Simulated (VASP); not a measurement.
# BN: density of states

BN in the cubic space group F4̄3m, a = 3.583 Å. Calculated in VASP with the LDA functional (a plane-wave cutoff of 520 eV and 22 × 22 × 22 k-points). The cell was relaxed with LDA. Zero is the top of the valence band.

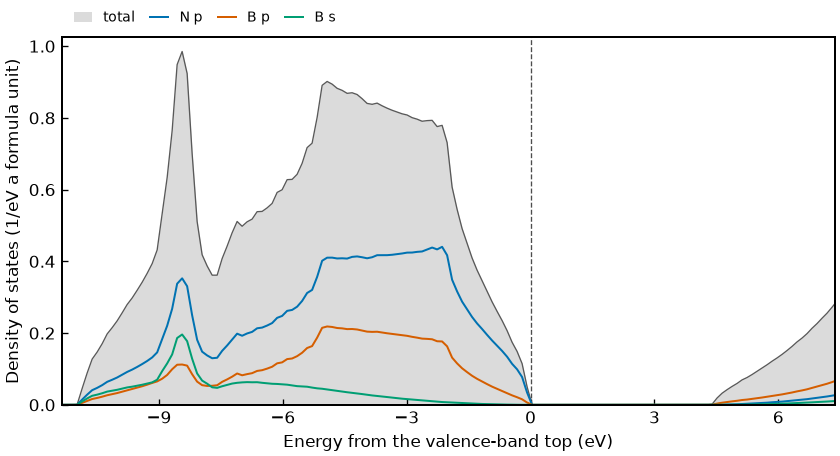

On the mesh of the run the filled and the empty states are 4.37 eV apart. From about −10.9 eV up to zero the filled states follow one another without a break and hold 6 electrons a formula unit; taken together they are mainly N p (about 45 %). The run's other 2 electrons a formula unit lie deeper. LDA as a rule gives too small a gap, so the measured one is probably larger. The curves by orbital and the shares of the total count only what lies inside spheres round the atoms; the rest lies between them. BN usually takes another structure.

The run (VASP, SCF and DOS, LDA, BN, 2 atoms, k-mesh 22×22×22, cutoff 520 eV) took 20 s on 2 MPI ranks of Intel Xeon 6975P-C (Granite Rapids), shared host.
